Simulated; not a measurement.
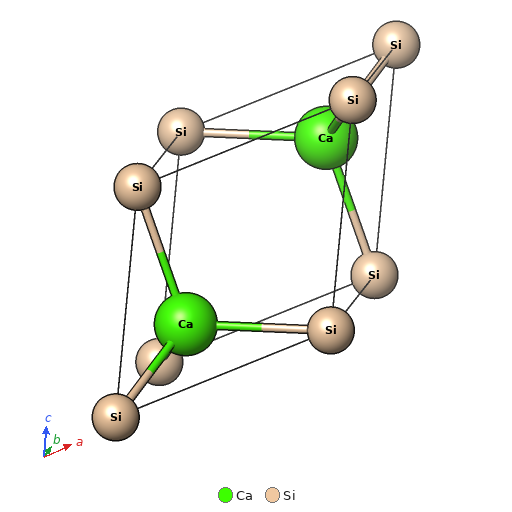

System: Ca₂Si, space group Fm-3m (No. 225). The picture shows the cell.

Input file:
```
crystal:
  lattice:
    - [0.0, 3.5797136161, 3.5797136161]
    - [3.5797136161, 0.0, 3.5797136161]
    - [3.5797136161, 3.5797136161, 0.0]
  atoms:
    - { symbol: Ca, position: [0.75, 0.75, 0.75] }
    - { symbol: Ca, position: [0.25, 0.25, 0.25] }
    - { symbol: Si, position: [0.0, 0.0, 0.0] }
kpoints:
  mp_grid: { grid: [6, 6, 6] }
hamiltonian:
  xc: r2scan
scf:
  occupations: { method: fixed }
dielectric: {}
```

Launched with:
```bash
dft run input.yaml --threads 2 --pin off --max-ram 29491MiB --backend cpu --events-out ev --progress --plain --runs-dir out
```

Computed with an electronic-structure code: Born effective charges by linear response at the zone centre, in units of the proton charge, Cartesian axes of the given cell; DFT, r2SCAN, plane waves, PAW. Level: r2SCAN, no spin polarisation.

periodic directions 3; potentials PAW; wave cutoff 500 eV; k mesh 6×6×6.

Predict the mean Born effective charge of each atom. The cases: Ca 1; Ca 2; Si.

The largest in size is that of Si, −3.57 e, and the charges add up to 0.00 e. The charges are isotropic.

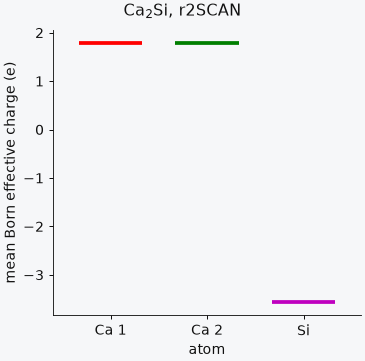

Run time: the run behind this (3 atoms in its input) needed 58 s of wall time on 2 threads of AMD EPYC 7R13 (Zen 3), with a peak memory of 1.4 GiB. The host was shared, and the program was a development build.
